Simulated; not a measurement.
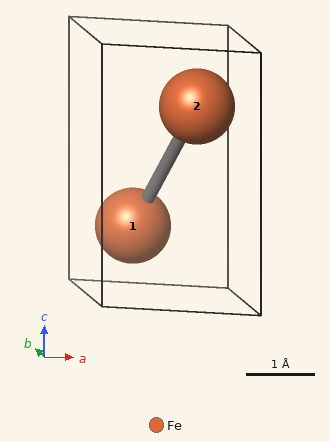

The structure (ball-and-stick view of the cell of the calculation, seen slightly off an axis; atoms are numbered from 1 in the order of the input). Near neighbours in the crystal (not all of them lie inside the picture): Fe has 12 Fe at 2.44 to 2.48 Å.

Single-point calculation, with input and output: Fe

Fe (2 atoms in the cell), computed with DFT, PBE, plane waves, PAW, no spin polarisation.

The structure derives from a Materials Project entry. Figures and captions count atoms from 1; the log counts them from 0 in places.

### The program's output
```
Warning: basis.ecutwfc = 300 eV is below the records' recommended 420 eV, and the density's cutoff is lower with it unless basis.ecutrho_ratio is high enough to keep the records' density cutoff: compare with a run at a higher cutoff
Warning: basis.ecutrho_ratio = 4 (ecutrho = 1200 eV) is below the records' recommended 1680 eV
Engine: dft, x86_64-unknown-linux-gnu
Pseudopotentials: kind: paw
Pseudopotential: Fe, paw, valence charge 16, recommended cutoff 420 eV (normal), Fe.paw
Functional definition: PBE
  parameter kappa = 0.804
  parameter beta = 0.06672455060314922
  exchange = pbe_x(kappa = kappa, mu = beta*pi^2/3)
  correlation = pbe_c(beta = beta)
Crystal: 2 atoms, lattice volume = 21.035 Å³
Basis set: ecut = 300 eV, 251 PW (Γ), exchange–correlation on 30×30×48 points (8 copies of the dense FFT grid, shifted against one another)
Bands: 20, of which v1, the nominal top of the filled ones, is band 16 counted from 1 (15 counted from 0)
Symmetry: 24 space group operations
Space group: P63/mmc (ITA 194), of the structure as read, at distance tolerance 2.8e-5 Å
k-points: 30 of 256
Non-local potential: Fe, projectors of the file, l = 0: 3, l = 1: 2, l = 2: 3, l = 3: 1
PAW form: soft (Blöchl's): semilocal exchange-correlation on the pseudo side does not see the compensation charge
PAW one-centre angular grid: Fe, 590 points (default); XC on 64 Gauss nodes
Initial density: superposition of atomic densities (neutral atoms: chi_scale 0, normalization atom), corrected by the library's trained network
Initial wavefunctions: pseudopotential atomic-orbital guess
Functional: x = pbe(κ = 0.804, μ = 0.2195149727645171), c = pbe(β = 0.06672455060314922)
SCF iter   1: F=—  HF=-8960.050878 eV  |F-HF|=—  |Δ(HF+E_count)|=         —  Δρ=9.49e-3  dr2=4.48e-3  ethr=1.77e-3  ⟨swp⟩=3.8  Hψ=2132  notcnv=0
preconditioner: auto → none  [insulator: Δε(μ)=0.075 eV  Ē_g=4.294 eV  σ=0.050 eV  W_gap=0.67  n_scr=8 (ndim 8)  ℏωp=32.4 eV  f_vac=0.000  D(μ)=1.28/eV (n_scr^D=10)  ε∞_Penn≈57.9]
SCF iter   2: F=—  HF=-8960.033875 eV  |F-HF|=—  |Δ(HF+E_count)|=   1.70e-2  Δρ=1.04e-2  dr2=1.35e-2  ethr=1.40e-5  ⟨swp⟩=2.0  Hψ=1434  notcnv=0  defer=6
SCF iter   3: F=—  HF=-8960.033385 eV  |F-HF|=—  |Δ(HF+E_count)|=   4.90e-4  Δρ=8.13e-3  dr2=8.40e-3  ethr=1.40e-5  ⟨swp⟩=2.5  Hψ=1168  notcnv=0  defer=6
SCF iter   4: F=—  HF=-8960.030984 eV  |F-HF|=—  |Δ(HF+E_count)|=   2.40e-3  Δρ=2.66e-4  dr2=5.57e-6  ethr=1.40e-5  ⟨swp⟩=2.9  Hψ=1171  notcnv=0  defer=6
SCF iter   5: F=—  HF=-8960.030955 eV  |F-HF|=—  |Δ(HF+E_count)|=   2.81e-5  Δρ=5.96e-5  dr2=2.75e-7  ethr=1.74e-8  ⟨swp⟩=2.1  Hψ=800  notcnv=0  defer=6
SCF iter   6: F=-8960.030955 eV  HF=-8960.030955 eV  |F-HF|=4.60e-10  |Δ(HF+E_count)|=   1.17e-8  Δρ=4.87e-6  dr2=1.23e-9  ethr=3.13e-10  ⟨swp⟩=4.7  Hψ=2158  notcnv=0
SCF 1 converged in 6 iterations: F = -8960.030955 eV  dr2 = 1.23e-9
  greatest PAW one-centre occupation: 1.001 electrons in one spin orbital (limit 2), on the Fe atom at site 1 (counted from 0), in its partial waves of l = 1
```

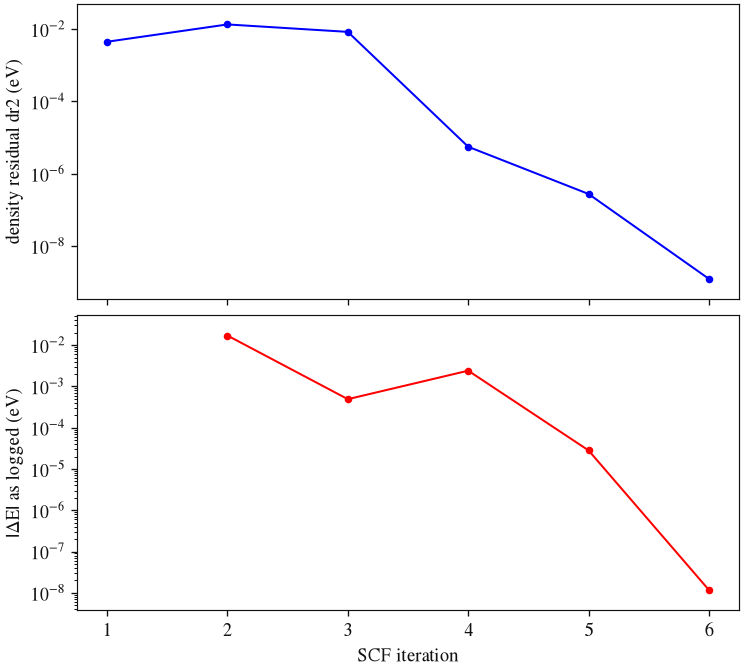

Convergence of the self-consistent field: density residual dr2 and size of the energy change against the SCF iteration. The residual comes down, with one marked jump up, by a factor of about 3, at step 2.

```
SCF converged after 6 iterations
Free energy (F): -8960.030955 eV
Harris-Foulkes:  -8960.030955 eV  (|F-HF|=4.60e-10)
Internal energy: -8960.029329 eV  (E = F + TS)
E sigma→0 (E₀):  -8960.030142 eV
Entropy (-TS):   -0.001627 eV (-0.813 meV/atom)
Fermi energy:    20.233960 eV
--- Per-component energies (eV) ---
  E_band       = -378.474426
  E_kinetic    = 709.417443
  E_local      = -3944.026283  (includes V_loc(G=0)·N_el)
  E_nonlocal   = 443.276329
  E_hartree    = 1668.878629
  E_xc         = -237.774257
  E_vxc        = -306.339296  (∫ρ·V_xc dr)
  E_paw        = -2741.042745  (= ΣΔE_a)
  E_vpaw       = -618.567013  (= ΣTr[D̂ρ^β])
  E_aug_tail   = 0.007553  (compensation charges beyond the density's cutoff)
  E_ewald      = -4858.765997
  E_smearing   = -0.001627  (= −TS)
  E_closure    = 0.000000  (closes the sum)
  Σ components = -8960.030955   (vs F -8960.030955, Δ=0.00e0)
--- Forces (eV/Å), atoms counted from 1 ---
  atom   1  Fe     0.00000000     0.00000000     0.00000000
  atom   2  Fe     0.00000000    -0.00000000     0.00000000
  max |Σ_I F_I| component: 1.39e-17 eV/Å
--- Stress (GPa, compression-positive) ---
       -0.031601       0.000000       0.000000
        0.000000      -0.031601       0.000000
        0.000000       0.000000      -0.017458
  P = ⅓ Tr σ = -0.0269 GPa (-0.269 kbar)
--- Band table (eV; the first three rows and the last of 30) ---
  k-point 0: bands = ["-67.0288", "-66.9114", "-33.3382", "-32.8099", "-32.8099", "-32.7564", "-32.7285", "-32.7285", "11.4178", "15.4984", "18.7199", "18.7199", "18.7293", "19.1312", "19.1312", "19.4683", "19.4683", "20.6534", "20.9163", "20.9163"]
  k-point 1: bands = ["-67.0113", "-66.9287", "-33.2475", "-32.8406", "-32.8016", "-32.8016", "-32.7382", "-32.7382", "12.0867", "15.2520", "18.5202", "18.5356", "18.5356", "18.9182", "18.9182", "19.1352", "19.9249", "19.9249", "20.9037", "20.9037"]
  k-point 2: bands = ["-66.9707", "-66.9707", "-33.0504", "-33.0504", "-32.7761", "-32.7761", "-32.7761", "-32.7761", "13.8111", "13.8111", "18.2284", "18.2284", "18.5553", "18.5553", "18.5553", "18.5553", "20.5435", "20.5435", "20.5435", "20.5435"]
  k-point 29: bands = ["-66.9027", "-66.9027", "-33.1946", "-33.1946", "-33.0109", "-33.0109", "-32.8377", "-32.8377", "16.5862", "16.5862", "17.4885", "17.4885", "18.1663", "18.1663", "19.6548", "19.6548", "21.0114", "21.0114", "25.9581", "25.9581"]
```

The run was set up as follows.

### Input file
```yaml
crystal:
  lattice:
    - [2.4826637774, 0.0, 0.0]
    - [-1.2413318887, 2.1500499003, 0.0]
    - [0.0, 0.0, 3.940658423]
  atoms:
    - { symbol: Fe, position: [0.3333333333, 0.6666666667, 0.25] }
    - { symbol: Fe, position: [0.6666666667, 0.3333333333, 0.75] }
basis:
  ecutwfc: 300
  ecutrho_ratio: 4
kpoints:
  mp_grid: { grid: [8, 8, 4] }
hamiltonian:
  xc: pbe
scf:
  occupations: { method: gaussian, width: 0.05 }
output:
  forces: true
  stress: true
  eigenvalues: true
```

Run as:
```bash
dft run input.yaml --threads 1 --pin off --max-ram 2560MiB --backend cpu --events-out ev --progress --plain --runs-dir out
```

### Key numbers

| quantity | value |
| --- | --- |
| outcome | converged |
| space group (tolerance 0.01 Å) | P6₃/mmc (194) |
| electrons treated | 32 |
| free energy | −8960.0310 eV |
| Fermi energy | 20.234 eV |
| gap on the k-point mesh | none (metallic) |
| pressure | −0.03 GPa |
| largest force (length of the vector) | under 0.001 eV/Å |
| hardware | 1 thread of Intel Xeon (Sapphire Rapids), 64 GiB of memory available, shared host |
| wall time | 0.67 s |
| peak memory | 0.38 GiB |

### Notes

Settings chosen away from the usual ones: no spin polarisation. These settings are looser than, or depart from, a standard set-up, so the numbers are not reference values for this system. Warnings of the run: the cutoff is below the recommended one. The run has no spin polarisation, so a magnetic state may lie lower.
